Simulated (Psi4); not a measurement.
**C4H6 (1-butyne) at wB97M-V/cc-pVDZ**

Aim: the vertical ionisation energy of C4H6 (1-butyne) at wB97M-V/cc-pVDZ, from 2 runs. 

The calculation is run with Psi4 1.11.

**What was measured.**

From NIST CCCBDB, for the gas: dipole moment 0.78 D.

How close the calculation comes is told below.

**1. The system as given**

C4H6 has 10 atoms, charge 0, and is taken as a singlet. SMILES: `C#CCC`. Geometry: relaxed at PBE0-D4/def2-TZVP.

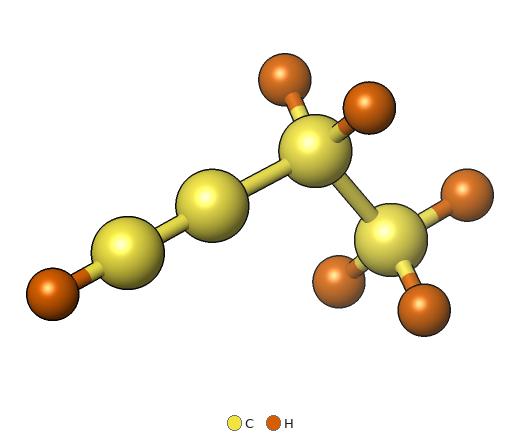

Viewed from a chosen angle; carbon yellow, hydrogen orange.

**2. The energy at wB97M-V/cc-pVDZ**

c4h6.xyz reads:

```xyz
10
C4H6
C     -0.710750     1.680210    -1.381330
C     -0.058400     0.889370    -0.756470
C      0.705410    -0.079680     0.011620
C     -0.176980    -0.989860     0.861700
H     -1.283760     2.383410    -1.937480
H      1.308110    -0.680710    -0.677310
H      1.415170     0.455960     0.650710
H      0.435830    -1.700320     1.420050
H     -0.763300    -0.406590     1.573470
H     -0.871330    -1.551790     0.235040
```

run_ase.py reads:

```python
import numpy as np
from ase.calculators.psi4 import Psi4
from ase.io import read

a = read('c4h6.xyz')
calc = Psi4(atoms=a, method='wb97m-v', basis='cc-pVDZ', memory='1600MB', num_threads=1, charge=0, multiplicity=1, label='calc', reference='rks')
calc.psi4.set_options({'puream': True, 'e_convergence': 1e-09, 'd_convergence': 1e-08, 'scf_type': 'pk', 'dft_radial_points': 99, 'dft_spherical_points': 590})
a.calc = calc

print(f'energy: {a.get_potential_energy():.6f} eV')
```

The run is started by

```console
$ python run_ase.py
```

calc.dat:

```text
[...]
  Running in c1 symmetry.
[...]
  Nuclear repulsion =  103.209979251937085
[...]
  Multiplicity = 1
[...]
  Nalpha       = 15
  Nbeta        = 15
[...]
    Number of basis functions: 86
[...]
   @RKS iter   1:  -155.72565263355878   -6.74734e-01   5.96029e-03 DIIS/ADIIS
[...]
   @RKS iter  12:  -155.88380409070859   -1.19087e-11   5.57571e-09 DIIS
[...]
    Orbital Energies [Eh]
    ---------------------
    Doubly Occupied:
       1A    -10.379786     2A    -10.355265     3A    -10.353588
       4A    -10.343200     5A     -0.924232     6A     -0.844595
       7A     -0.756849     8A     -0.629149     9A     -0.571756
      10A     -0.565184    11A     -0.502446    12A     -0.469481
      13A     -0.461586    14A     -0.360863    15A     -0.359180
[...]
  @RKS Final Energy:  -155.88380409070859
   => Energetics <=
    Nuclear Repulsion Energy =            103.2099792519370851
    One-Electron Energy =                -412.1608414667553006
    Two-Electron Energy =                 169.4857263335723587
    DFT Exchange-Correlation Energy =     -16.5373712457134836
    Empirical Dispersion Energy =           0.0000000000000000
    VV10 Nonlocal Energy =                  0.1187030362507650
    Total Energy =                       -155.8838040907085940
[...]
 Multipole Moments:
 ------------------------------------------------------------------------------------
     Multipole            Electronic (a.u.)      Nuclear  (a.u.)        Total (a.u.)
 ------------------------------------------------------------------------------------
 L = 1.  Multiply by 2.5417464519 to convert [e a0] to [Debye]
 Dipole X            :         -0.3779721            0.5010480            0.1230760
 Dipole Y            :          2.9173611           -3.1222669           -0.2049058
 Dipole Z            :         -2.4665820            2.6319592            0.1653772
 Magnitude           :                                                    0.2906608
[...]
```

On the terminal:

```text
energy: -4241.814368 eV
```

It took 5.7 min on 1 thread of Intel Xeon Platinum 8259CL at 2.50GHz (Skylake/Cascade Lake), shared host; peak memory 1.1 GiB.

**3. The doublet cation**

calc.in reads:

```
memory 1.6 GB

molecule molecule1 {
  1 2
  C     -1.34312284     3.17513673    -2.61033539
  C     -0.11036001     1.68066572    -1.42952112
  C      1.33303171    -0.15057338     0.02195862
  C     -0.33444373    -1.87056430     1.62837700
  H     -2.42595481     4.50399214    -3.66130657
  H      2.47196964    -1.28635547    -1.27993040
  H      2.67428372     0.86163952     1.22966369
  H      0.82359934    -3.21313912     2.68350558
  H     -1.44242795    -0.76834375     2.97342737
  H     -1.64657506    -2.93245810     0.44416123
  units au
  symmetry c1
}

set basis cc-pVDZ
set reference uks
set puream true
set e_convergence 1e-09
set d_convergence 1e-08
set scf_type pk
set dft_radial_points 99
set dft_spherical_points 590
set maxiter 100

energy('wb97m-v')
```

The run is started by

```console
$ psi4 calc.in calc.out -n 1
```

calc.out:

```text
[...]
  Running in c1 symmetry.
[...]
  Nuclear repulsion =  103.209979327237917
[...]
  Multiplicity = 2
[...]
  Nalpha       = 15
  Nbeta        = 14
[...]
    Number of basis functions: 86
[...]
   @UKS iter   1:  -155.42217973627510   -3.71261e-01   4.34056e-03 DIIS/ADIIS
[...]
   @UKS iter  23:  -155.51409482312192   -6.92665e-10   6.08251e-09 DIIS
[...]
   @S^2 Observed:                7.527183439E-01
[...]
    Orbital Energies [Eh]
    ---------------------
    Alpha Occupied:
       1A    -10.692739     2A    -10.684827     3A    -10.615376
       4A    -10.539344     5A     -1.218846     6A     -1.122752
       7A     -0.974770     8A     -0.913502     9A     -0.825508
      10A     -0.801252    11A     -0.733297    12A     -0.698067
      13A     -0.662050    14A     -0.651566    15A     -0.644782
    Alpha Virtual:
      16A     -0.151653    17A     -0.134589    18A     -0.049649
      19A     -0.033419    20A      0.009856    21A      0.018293
      22A      0.056956    23A      0.067684    24A      0.078676
      25A      0.119121    26A      0.165206    27A      0.259370
[...]
  @UKS Final Energy:  -155.51409482312192
   => Energetics <=
    Nuclear Repulsion Energy =            103.2099793272379173
    One-Electron Energy =                -404.5123369525706494
    Two-Electron Energy =                 162.0540661649480114
    DFT Exchange-Correlation Energy =     -16.3818770832840350
    Empirical Dispersion Energy =           0.0000000000000000
    VV10 Nonlocal Energy =                  0.1160737205468064
    Total Energy =                       -155.5140948231219227
[...]
 Multipole Moments:
 ------------------------------------------------------------------------------------
     Multipole            Electronic (a.u.)      Nuclear  (a.u.)        Total (a.u.)
 ------------------------------------------------------------------------------------
 L = 1.  Multiply by 2.5417464519 to convert [e a0] to [Debye]
 Dipole X            :         -0.6029387            0.5010480           -0.1018907
 Dipole Y            :          3.9547839           -3.1222669            0.8325170
 Dipole Z            :         -3.3368392            2.6319592           -0.7048800
 Magnitude           :                                                    1.0955921
[...]
```

It took 11 min on 1 thread of Intel Xeon Platinum 8259CL at 2.50GHz (Skylake/Cascade Lake), shared host; peak memory 1.1 GiB.

**4. What came out**

At wB97M-V/cc-pVDZ:

| quantity | value |
| --- | --- |
| singlet C4H6: total energy | -155.88380 Eh |
| singlet C4H6: dipole moment | 0.74 D |
| singlet C4H6: HOMO energy | -9.77 eV |
| singlet C4H6: LUMO energy | 3.38 eV |
| singlet C4H6: HOMO–LUMO gap | 13.16 eV |
| doublet cation: total energy | -155.51409 Eh |
| doublet cation: HOMO energy (highest over α and β) | -17.42 eV |
| doublet cation: LUMO energy (lowest over α and β) | -10.29 eV |
| doublet cation: ⟨S²⟩ | 0.753 |
| vertical ionisation energy (to the doublet cation) | 10.060 eV |

In words: The vertical ionisation energy comes to 10.06 eV (971 kJ/mol). The negative HOMO energy of the first species, 9.77 eV, lies 0.29 eV below that difference. At wB97M-V/cc-pVDZ: Experiment gives 0.78 D for the dipole moment (NIST CCCBDB), so the computed value is 0.04 D (5 %) too low.
